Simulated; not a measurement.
# BP: how the gap follows the volume

BP, cubic, space group F4̄3m (No. 216); a = 4.521 Å. The volume was set and the cell shape and atoms relaxed; bands by Quantum ESPRESSO with PBEsol. The gap is that between the band edges, searched over the whole zone.

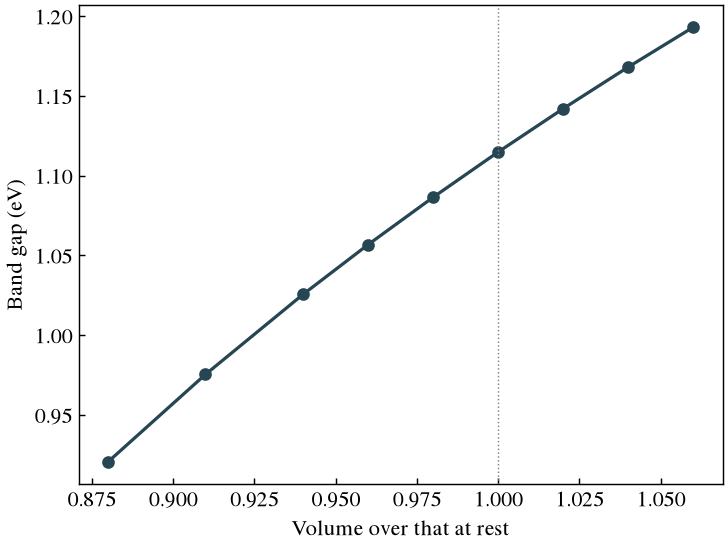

Around the cell at rest the gap widens as the crystal expands: dE_g/d(ln V) is 1.4 eV, or −8 meV/GPa. Gaps from PBEsol tend to fall short of measured ones.

Unless a measurement is named, the values are calculated.

Wall times in the study that this comes from, which may hold more runs than are used here (Quantum ESPRESSO's pw.x, PBEsol, BP, 2 atoms, cutoff 40 Ry), all on 4 MPI ranks of Arm Neoverse V2, shared host:

| run | k-mesh | dense mesh | runs | wall time |
| --- | --- | --- | --- | --- |
| SCF | 6×6×6 | – | 1 | 1.3 s |
| cell relaxation | 8×8×8 | – | 1 | 4.4 s |
| SCF | 8×8×8 | – | 10 | 1.6 to 1.7 s each |
| states at fixed density | 16×16×16 | 16×16×16 | 9 | 6.2 to 6.5 s each |
| bands at fixed density | – | – | 35 | 1.6 to 4.9 s each |

Each time is that of one step. Some steps read the files of earlier runs, which need not all be listed here.

[This study's Quantum ESPRESSO runs used version 7.5.]
